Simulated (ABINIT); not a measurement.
# Bands of SiO₂ along high-symmetry lines

Stishovite (SiO₂) in the tetragonal space group P4₂/mnm, a = 4.177 Å and c = 2.665 Å. These bands were taken from an LDA calculation by ABINIT (a plane-wave cutoff of 980 eV). Dots are the computed points. Zero is the top of the valence band.

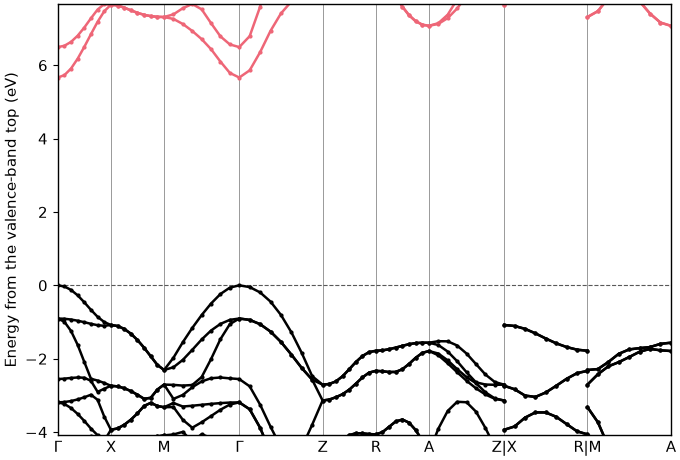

Both band edges lie at Γ on this path. The gap is 5.66 eV and direct on this path, to within 0.01 eV. LDA as a rule gives too small a gap, so the measured one is probably larger.

Wall times in the study that this comes from, which may hold more runs than are used here (ABINIT, LDA, SiO2, 6 atoms, cutoff 36 Ha), all on 4 MPI ranks of Arm Neoverse V1, shared host:

| run | k-mesh | wall time |
| --- | --- | --- |
| SCF | 6×6×8 | 36 s |
| bands | – | 30 s |

Each time is that of one step. Some steps read the files of earlier runs, which need not all be listed here.
